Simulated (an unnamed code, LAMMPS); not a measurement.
# Liquid hydrogen fluoride at 273 K (98 atoms): cost and accuracy of settings

Aim: see how far forces, energy, pressure and gap of liquid hydrogen fluoride at 273 K (98 atoms) move when the settings change, and what each change costs. A setting counts as converged where the r.m.s. difference of forces stays under 1 % of the r.m.s. force.

Method: Kohn-Sham DFT, PBE, PAW (set soft_2), plane waves, in the unnamed code.

Measured values to set the calculation against. Intramolecular bond length from neutron diffraction on liquid DF at 293 K by Deraman et al. (1985), quoted for comparison with the model (as quoted in “Towards an effective potential for the monomer, dimer, hexamer, solid   and liquid forms of hydrogen fluoride”, 1999, arxiv:cond-mat/9903051): nearest F–H distance 0.958 Å at 293 K; nearest F–F distance 2.56 Å at 293 K.

## (1) The structure

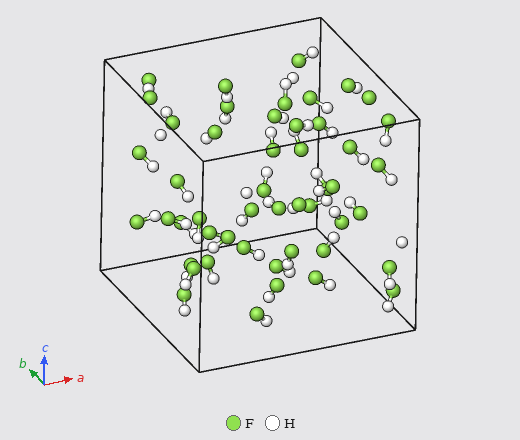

The cell as given, slightly off an axis (fluorine green, hydrogen white). Bonds to atoms that aren't drawn are left out. Some periodic images of atoms are drawn too.

The cell holds 98 atoms: 49 F and 49 H. Its edges and angles: a = 11.756 Å, b = 11.756 Å, c = 11.756 Å, α = 90.0°, β = 90.0°, γ = 90.0°. 49 hydrogen fluoride placed at random, at 1 g/cm³; overlaps pushed apart, then 10 ps at 373 K with a harmonic two-site HF with charges of 0.5 e and a 12-6 site on F. Snapshot after 20 ps at 273 K and fixed volume.

What the set-up can't give: The network of bonds at the start is that of the classical potential that made the cell, and needn't be the one that DFT or experiment would give. Sampling is at Γ alone, for a cell whose shortest periodic width is 12 Å.

## (2) Making the structure

A classical potential supplies the starting structure, since it reaches far longer times than DFT.

This step: classical MD, a harmonic two-site HF with charges of 0.5 e and a 12-6 site on F (LAMMPS 22 Jul 2025 - Update 4).

The input, in.lmp:

```
# liquid hydrogen fluoride
units real
atom_style full
boundary p p p
bond_style harmonic
angle_style harmonic
dihedral_style opls
improper_style harmonic
special_bonds lj 0 0 0.5 coul 0 0 0.75
read_data data.lmp
neigh_modify delay 0 every 1 check yes one 4000
comm_modify cutoff 12.0
timestep 0.5
thermo_style custom step time temp pe press density
thermo_modify norm yes
# push overlapping molecules apart
pair_style soft 2.6
pair_coeff * * 0.0
variable a equal ramp(1,60)
fix ad all adapt 1 pair soft a * * v_a
velocity all create 373 694828 mom yes dist gaussian
fix lim all nve/limit 0.03
fix lan all langevin 373 373 50 694829 zero yes
thermo 1000
run 3000 post no
unfix ad
pair_style lj/cut/coul/long 9.0
pair_modify mix arithmetic tail yes
pair_coeff 1 1 0.1200 2.8300   # F
pair_coeff 2 2 0.0000 1.0000   # H
kspace_style pppm 1.0e-4
thermo 100
minimize 1e-5 1e-3 300 3000
reset_timestep 0
# [... 14 lines left out ...]
compute msd all msd com yes
thermo 5000
fix md all nvt temp 273 273 100
run 20000 post no
print "== T273: mean square displacement over the hold $(c_msd[4]:%.2f) A^2"
unfix md
uncompute msd
write_dump all custom T273.dump id type xs ys zs modify sort id
```

On the command line:

```bash
$ lmp -in in.lmp -log none -nocite
```

Numbers of over 12 decimals in the logs are rounded to 6 here.

What it wrote:

```text
LAMMPS (22 Jul 2025 - Update 4)
Reading data file ...
  orthogonal box = (0 0 0) to (11.75571 11.75571 11.75571)
  98 atoms
  orthogonal box = (0 0 0) to (11.75571 11.75571 11.75571)
  49 bonds
   Step          Time           Temp          PotEng         Press         Density
         0   0              373            0.18575158    -11695.633      1.0019995
      1000   500            381.66603      0.43362431     5695.4033      1.0019995
      2000   1000           341.55713      0.30643504     10996.806      1.0019995
      3000   1500           365.48828      0.36219077     13739.554      1.0019995
[... 29 lines left out ...]
   Step          Time           Temp          PotEng         Press         Density
[... 4 lines left out ...]
   Step          Time           Temp          PotEng         Press         Density
[... 2 lines left out ...]
     25000   24000          292.71133     -5.9139963     -3265.9812      1.0019995
     30000   29000          314.30725     -5.8119016     -1931.1743      1.0019995
     35000   34000          270.98945     -5.8774954     -3337.9996      1.0019995
     37000   36000          262.58692     -5.9123634     -1534.4941      1.0019995
== T273: mean square displacement over the hold 19.64 A^2
```

The input also reads data.lmp (atoms, bonds and types; not printed here).

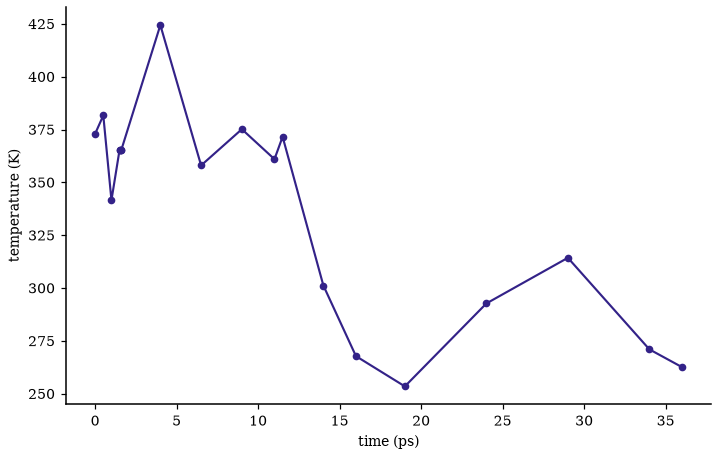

Temperature against time.

## (3) Plane-wave single point

The first run fixes the reference, at a cutoff of 420 eV.

The input, input.yaml:

```yaml
crystal:
  lattice:
    - [11.75571, 0.0, 0.0]
    - [0.0, 11.75571, 0.0]
    - [0.0, 0.0, 11.75571]
  atoms:
    - { symbol: F, position: [0.93739, 0.61838, 0.2253] }
    - { symbol: H, position: [0.89507, 0.59933, 0.29211] }
    - { symbol: F, position: [0.25471, 0.0547, 0.69314] }
    - { symbol: H, position: [0.23039, 0.09618, 0.62808] }
    - { symbol: F, position: [0.26603, 0.59632, 0.38926] }
    - { symbol: H, position: [0.24514, 0.56152, 0.31721] }
    - { symbol: F, position: [0.37927, 0.39213, 0.32718] }
    - { symbol: H, position: [0.44867, 0.38831, 0.2797] }
    - { symbol: F, position: [0.74107, 0.29663, 0.58954] }
    - { symbol: H, position: [0.70774, 0.35819, 0.54628] }
    - { symbol: F, position: [0.9935, 0.49209, 0.86643] }
    - { symbol: H, position: [0.05436, 0.54406, 0.85269] }
    - { symbol: F, position: [0.98846, 0.20422, 0.09211] }
    - { symbol: H, position: [0.94306, 0.15385, 0.04988] }
    - { symbol: F, position: [0.93518, 0.95349, 0.65429] }
    - { symbol: H, position: [0.99308, 0.90494, 0.61915] }
    - { symbol: F, position: [0.77139, 0.50913, 0.77986] }
    - { symbol: H, position: [0.83445, 0.50929, 0.7238] }
    - { symbol: F, position: [0.75722, 0.92765, 0.45424] }
    - { symbol: H, position: [0.77507, 0.99192, 0.5034] }
    - { symbol: F, position: [0.0839, 0.34334, 0.18689] }
    - { symbol: H, position: [0.05573, 0.27343, 0.15055] }
    - { symbol: F, position: [0.91582, 0.08974, 0.27098] }
    - { symbol: H, position: [0.89094, 0.02964, 0.22598] }
    - { symbol: F, position: [0.19042, 0.14717, 0.53206] }
    - { symbol: H, position: [0.13544, 0.1712, 0.48293] }
    - { symbol: F, position: [0.63743, 0.60459, 0.35912] }
    - { symbol: H, position: [0.62881, 0.68748, 0.35092] }
    - { symbol: F, position: [0.41999, 0.14168, 0.26052] }
    - { symbol: H, position: [0.40175, 0.18087, 0.19012] }
    - { symbol: F, position: [0.52865, 0.38565, 0.21139] }
    - { symbol: H, position: [0.59467, 0.39344, 0.16748] }
    - { symbol: F, position: [0.86061, 0.59754, 0.41056] }
    - { symbol: H, position: [0.8313, 0.65067, 0.46326] }
    - { symbol: F, position: [0.44942, 0.06622, 0.45244] }
    - { symbol: H, position: [0.4468, 0.09733, 0.37601] }
    - { symbol: F, position: [0.64704, 0.4248, 0.4609] }
    - { symbol: H, position: [0.65097, 0.48976, 0.41228] }
    - { symbol: F, position: [0.6206, 0.41158, 0.84832] }
    - { symbol: H, position: [0.69, 0.44492, 0.81912] }
    - { symbol: F, position: [0.23228, 0.74909, 0.49813] }
    - { symbol: H, position: [0.25337, 0.68694, 0.45223] }
    - { symbol: F, position: [0.27974, 0.80765, 0.26542] }
    - { symbol: H, position: [0.33192, 0.77813, 0.21416] }
    - { symbol: F, position: [0.09402, 0.84714, 0.28564] }
    - { symbol: H, position: [0.17589, 0.84456, 0.29918] }
    - { symbol: F, position: [0.89967, 0.71306, 0.05332] }
    - { symbol: H, position: [0.93047, 0.68098, 0.12366] }
    - { symbol: F, position: [0.10716, 0.86555, 0.60292] }
    - { symbol: H, position: [0.14908, 0.8157, 0.55358] }
    - { symbol: F, position: [0.1269, 0.81225, 0.88546] }
    - { symbol: H, position: [0.1552, 0.8914, 0.8847] }
    - { symbol: F, position: [0.71326, 0.38744, 0.11912] }
    - { symbol: H, position: [0.78014, 0.38804, 0.07079] }
    - { symbol: F, position: [0.78343, 0.7063, 0.55877] }
    - { symbol: H, position: [0.77344, 0.75796, 0.62467] }
    - { symbol: F, position: [0.20568, 0.36432, 0.44571] }
    - { symbol: H, position: [0.2797, 0.35969, 0.41383] }
    - { symbol: F, position: [0.48314, 0.33375, 0.958] }
    - { symbol: H, position: [0.54166, 0.3764, 0.91576] }
    - { symbol: F, position: [0.82415, 0.83442, 0.91054] }
    - { symbol: H, position: [0.86335, 0.78218, 0.96708] }
    - { symbol: F, position: [0.92719, 0.92152, 0.16016] }
    - { symbol: H, position: [0.98716, 0.87966, 0.19305] }
    - { symbol: F, position: [0.03625, 0.41533, 0.52171] }
    - { symbol: H, position: [0.10872, 0.39119, 0.49309] }
    - { symbol: F, position: [0.37466, 0.23888, 0.08621] }
    - { symbol: H, position: [0.43085, 0.2634, 0.03042] }
    - { symbol: F, position: [0.14437, 0.62099, 0.85614] }
    - { symbol: H, position: [0.1532, 0.70322, 0.86384] }
    - { symbol: F, position: [0.48661, 0.93145, 0.59266] }
    - { symbol: H, position: [0.47477, 0.98843, 0.53804] }
    - { symbol: F, position: [0.44387, 0.74411, 0.91021] }
    - { symbol: H, position: [0.46785, 0.77788, 0.83657] }
    - { symbol: F, position: [0.83095, 0.03885, 0.7981] }
    - { symbol: H, position: [0.87536, 0.00017, 0.73824] }
    - { symbol: F, position: [0.37332, 0.7363, 0.09335] }
    - { symbol: H, position: [0.39535, 0.72136, 0.01759] }
    [... 14 atom lines left out ...]
    - { symbol: F, position: [0.91232, 0.49967, 0.64484] }
    - { symbol: H, position: [0.96863, 0.48382, 0.58361] }
    - { symbol: F, position: [0.65531, 0.79443, 0.34816] }
    - { symbol: H, position: [0.69143, 0.84638, 0.40142] }
    - { symbol: F, position: [0.89559, 0.08541, 0.97179] }
    - { symbol: H, position: [0.87389, 0.06291, 0.89343] }
kpoints:
  mp_grid: { grid: [1, 1, 1] }
hamiltonian:
  xc: pbe
scf:
  occupations: { method: fixed }
output:
  forces: true
  stress: true
  populations: intrinsic
  dos:
    method: { smearing: { sigma: 0.15 } }
    de: 0.1
    projected: { site_lists: { F: [F], H: [H] } }
  eigenvalues: true
  write_density: true
  write_potential: true
  volumetric_format: npy
  elf: true
```

On the command line:

```bash
$ dft run input.yaml --threads 4 --pin off --max-ram 8192MiB --backend cpu --events-out ev --progress --plain --runs-dir out
```

What it wrote:

```text
Engine: dft, x86_64-unknown-linux-gnu
Pseudopotentials: kind: paw
Pseudopotential: F, paw, valence charge 7, recommended cutoff 420 eV (normal), F.paw
Pseudopotential: H, paw, valence charge 1, recommended cutoff 420 eV (normal), H.paw
[... 5 lines on functional and potentials left out ...]
Crystal: 98 atoms, lattice volume = 1624.601 Å³
Basis set: ecut = 420 eV, 31559 PW (Γ), exchange–correlation on 160×160×160 points (8 copies of the dense FFT grid, shifted against one another)
Bands: 294, of which v1, the nominal top of the filled ones, is band 196 counted from 1 (195 counted from 0)
Symmetry: 1 space group operations
Space group: P1 (ITA 1), of the structure as read, at distance tolerance 1.2e-4 Å
k-points: 1
[... 5 lines on functional and potentials left out ...]
Initial density: superposition of atomic densities (neutral atoms: chi_scale 0, normalization atom), corrected by the library's trained network
Initial wavefunctions: pseudopotential atomic-orbital guess
Functional: x = pbe(κ = 0.804, μ = 0.219515), c = pbe(β = 0.066725)
SCF iter   1: F=—  HF=-40397.064548 eV  |F-HF|=—  |Δ(HF+E_count)|=         —  Δρ=4.01e-3  dr2=2.24e-1  ethr=1.77e-3  ⟨swp⟩=5.0  Hψ=947  notcnv=0  defer=95
preconditioner: auto → Resta (q_TF=auto, 2.153 Å⁻¹)  ε∞=1.9  [insulator: Δε(μ)=7.231 eV  Ē_g=19.682 eV  n_scr=256 (ndim 8)  ℏωp=18.2 eV  f_vac=0.506  ε∞_Penn≈1.9]
SCF iter   2: F=—  HF=-40396.992110 eV  |F-HF|=—  |Δ(HF+E_count)|=   7.24e-2  Δρ=1.73e-3  dr2=4.79e-2  ethr=5.72e-5  ⟨swp⟩=2.0  Hψ=489  notcnv=0  defer=95
SCF iter   3: F=—  HF=-40396.988246 eV  |F-HF|=—  |Δ(HF+E_count)|=   3.86e-3  Δρ=6.69e-4  dr2=9.84e-3  ethr=1.22e-5  ⟨swp⟩=3.0  Hψ=354  notcnv=0  defer=96
SCF iter   4: F=—  HF=-40396.985798 eV  |F-HF|=—  |Δ(HF+E_count)|=   2.45e-3  Δρ=2.23e-4  dr2=8.10e-4  ethr=2.51e-6  ⟨swp⟩=3.0  Hψ=353  notcnv=0  defer=96
SCF iter   5: F=—  HF=-40396.985479 eV  |F-HF|=—  |Δ(HF+E_count)|=   3.19e-4  Δρ=1.06e-4  dr2=1.21e-4  ethr=2.07e-7  ⟨swp⟩=2.0  Hψ=378  notcnv=0  defer=96
SCF iter   6: F=—  HF=-40396.985468 eV  |F-HF|=—  |Δ(HF+E_count)|=   1.08e-5  Δρ=3.56e-5  dr2=1.32e-5  ethr=3.08e-8  ⟨swp⟩=3.0  Hψ=422  notcnv=0  defer=96
SCF iter   7: F=—  HF=-40396.985395 eV  |F-HF|=—  |Δ(HF+E_count)|=   7.23e-5  Δρ=8.08e-6  dr2=1.05e-6  ethr=3.38e-9  ⟨swp⟩=2.0  Hψ=487  notcnv=0  defer=96
SCF iter   8: F=—  HF=-40396.985398 eV  |F-HF|=—  |Δ(HF+E_count)|=   2.40e-6  Δρ=4.27e-6  dr2=2.01e-7  ethr=2.67e-10  ⟨swp⟩=3.0  Hψ=404  notcnv=0  defer=96
SCF iter   9: F=-40396.985398 eV  HF=-40396.985398 eV  |F-HF|=1.01e-7  |Δ(HF+E_count)|=   3.08e-7  Δρ=1.42e-6  dr2=2.66e-8  ethr=2.55e-11  ⟨swp⟩=24.0  Hψ=3193  notcnv=0
SCF 1 converged in 9 iterations: F = -40396.985398 eV  dr2 = 2.66e-8
  greatest PAW one-centre occupation: 0.930 electrons in one spin orbital (limit 2), on the F atom at site 62 (counted from 0), in its partial waves of l = 0
WARN: The output density's exchange-correlation potential varies sharply where the density is thin. Do not read a vacuum level from v_tot or v_xc, or from such a field of the output density. On a cell that repeats whose density bears no net charge and no dipole along the vacuum's axis use v_es (v_loc + v_h of the components); [...]
SCF converged after 9 iterations
Free energy (F): -40396.985398 eV
Harris-Foulkes:  -40396.985398 eV  (|F-HF|=1.01e-7)
Internal energy: -40396.985398 eV  (E = F + TS)
E sigma→0 (E₀):  -40396.985398 eV
Fermi energy:    -5.894865 eV
--- Per-component energies (eV) ---
  E_band       = -5171.821212
  E_kinetic    = 10769.203145
  E_local      = -52345.819753  (includes V_loc(G=0)·N_el)
  E_nonlocal   = 3694.206982
  E_hartree    = 20767.778391
  E_xc         = -4310.580859
  E_vxc        = -5528.760554  (∫ρ·V_xc dr)
  E_paw        = -9875.363919  (= ΣΔE_a)
  E_vpaw       = -3296.245242  (= ΣTr[D̂ρ^β])
  E_aug_tail   = 0.051121  (compensation charges beyond the density's cutoff)
  E_ewald      = -9096.460507
  E_smearing   = -0.000000  (= −TS)
  E_closure    = 0.000000  (closes the sum)
  Σ components = -40396.985398   (vs F -40396.985398, Δ=0.00e0)
--- Forces (eV/Å), atoms counted from 1 ---
  atom   1  F      0.92720660    -0.25518306    -0.73598305
  atom   2  H     -0.37809820     0.37773707     0.70772886
  atom   3  F      1.12949752    -0.50588492     0.59487032
  atom   4  H     -0.70752833     0.41203727    -0.56563279
  atom   5  F      0.82847086    -0.78182871    -0.06568104
  atom   6  H     -0.58458825    -0.38233714    -0.20222196
  atom   7  F     -0.62034980    -0.08433198     0.74831539
  atom   8  H     -0.98866644     0.05427144     0.84554250
  atom   9  F      0.16418422     0.38667152     0.76771846
  atom  10  H     -0.03657438     0.00679010    -0.49297970
  atom  11  F     -1.03487595    -1.17179341    -0.12899895
  atom  12  H      0.81183335     1.03244843     0.32666296
  atom  13  F      1.10398039     1.17255017     1.12779104
  atom  14  H     -0.78676403    -1.09890763    -1.41788392
[...]
atom  97  F     -0.08992035    -0.35929999     0.84296779
  atom  98  H     -0.01604253     0.09173880    -0.05122966
  max |Σ_I F_I| component: 3.19e-5 eV/Å
--- Stress (GPa, compression-positive) ---
        2.796754       0.357887      -0.613198
        0.357887       3.377337       0.104968
       -0.613198       0.104968       3.699076
  P = ⅓ Tr σ = 3.2911 GPa (32.911 kbar)
--- Band table (eV) ---
  k-point 0: bands = ["-28.6499", "-28.5895", "-28.4903", "-28.3786", [... 278 levels ...], "8.7603", "8.8011", "8.9127", "8.9681", "8.9972", "9.1799", "9.2199", "9.2434", "9.2938", "9.3573", "9.4422", "9.4790"]
--- intrinsic populations: 98 sites ---
  site symbol       q [e]
     0      F      7.4737
     1      H      0.5124
     2      F      7.4634
[...]
97      H      0.5285
  spilling = 0.000000 (of n_electrons = 392.000000)
```

Run time: 7.7 s. Hardware: 4 threads of Intel Xeon 6975P-C (Granite Rapids), shared host; peak memory 1.6 GiB; 28 s of CPU time.

The program notes that the exchange-correlation potential is rough where the density is thin.

Read from the output:

```yaml
free_energy: -40396.9854 eV
free_energy_per_atom: -412.2141 eV/atom
scf_cycles: 9
pressure: 3.291 GPa
r_m_s_force_component: 0.6899 eV/Å
longest_force: 2.93 eV/Å
fermi_energy: -5.895 eV
spacing_of_highest_filled_and_lowest_empty_level: 7.103 eV
```

The r.m.s. force component of 0.69 eV/Å and the pressure of 3.3 GPa set the scale for the differences below.

## (4) Functional PBEsol

PBEsol restores the gradient expansion of exchange for slowly varying densities and usually gives shorter bonds in solids than PBE.

This step: Kohn-Sham DFT, PBEsol, PAW (set soft_2), plane waves (unnamed code).

input.yaml, the sections that differ from step 3:

```yaml
hamiltonian:
  xc: pbesol
output:
  forces: true
  stress: true
  populations: true
  dos:
    method: { smearing: { sigma: 0.15 } }
    de: 0.1
    projected: { site_lists: { F: [F], H: [H] } }
  eigenvalues: true
# crystal, kpoints, scf: as in step 3
```

What it wrote:

```text
[...]
Crystal: 98 atoms, lattice volume = 1624.601 Å³
Basis set: ecut = 420 eV, 31559 PW (Γ), exchange–correlation on 160×160×160 points (8 copies of the dense FFT grid, shifted against one another)
Bands: 294, of which v1, the nominal top of the filled ones, is band 196 counted from 1 (195 counted from 0)
Symmetry: 1 space group operations
[...]
k-points: 1
[...]
SCF iter   1: F=—  HF=-40001.921454 eV  |F-HF|=—  |Δ(HF+E_count)|=         —  Δρ=5.90e-3  dr2=3.14e-1  ethr=1.77e-3  ⟨swp⟩=5.0  Hψ=964  notcnv=0  defer=95
[...]
SCF iter   8: F=—  HF=-40001.908677 eV  |F-HF|=—  |Δ(HF+E_count)|=   9.61e-7  Δρ=5.39e-6  dr2=2.90e-7  ethr=2.52e-10  ⟨swp⟩=3.0  Hψ=404  notcnv=0  defer=96
SCF iter   9: F=-40001.908677 eV  HF=-40001.908677 eV  |F-HF|=4.76e-8  |Δ(HF+E_count)|=   8.39e-8  Δρ=1.15e-6  dr2=1.79e-8  ethr=2.55e-11  ⟨swp⟩=19.0  Hψ=2386  notcnv=0
SCF 1 converged in 9 iterations: F = -40001.908677 eV  dr2 = 1.79e-8
[...]
SCF converged after 9 iterations
Free energy (F): -40001.908677 eV
[...]
Internal energy: -40001.908677 eV  (E = F + TS)
E sigma→0 (E₀):  -40001.908677 eV
Fermi energy:    -5.886332 eV
[...]
Σ components = -40001.908677   (vs F -40001.908677, Δ=0.00e0)
--- Forces (eV/Å), atoms counted from 1 ---
  atom   1  F      0.94625796    -0.14322305    -0.91310303
  atom   2  H     -0.46889498     0.35567156     0.88815795
  atom   3  F      1.07869890    -0.59132318     0.78982302
  atom   4  H     -0.78427447     0.51880183    -0.74929090
[...]
atom  98  H     -0.07502446     0.04021929    -0.22005120
  max |Σ_I F_I| component: 3.55e-5 eV/Å
--- Stress (GPa, compression-positive) ---
        2.426893       0.328379      -0.571525
        0.328380       2.930586       0.142420
       -0.571525       0.142420       3.137101
  P = ⅓ Tr σ = 2.8315 GPa (28.315 kbar)
--- Band table (eV) ---
[...]
--- Löwdin populations: 98 sites ---
  site symbol       q [e]
     0      F      7.4254
     1      H      0.5060
     2      F      7.4131
[...]
97      H      0.5227
  spilling = 0.006755 (of n_electrons = 392.000000)
```

It took 7.1 s on 4 threads; peak memory 1.7 GiB; 26 s of CPU time.

Forces differ from the reference by 123 meV/Å r.m.s., 18 % of their size; the pressure by -0.46 GPa and the gap by +0.12 eV.

(Part 1 of 3 ends here.)

[Logs are printed without paths, hosts, clocks, repeated set-up lines and the standing remarks that a program may print on its own settings, such as how far it seeks lower states.]

[Hosts, paths, dates, database ids (printed as entryN), source tags and the programs' standing remarks are cut or masked in the printed files.]
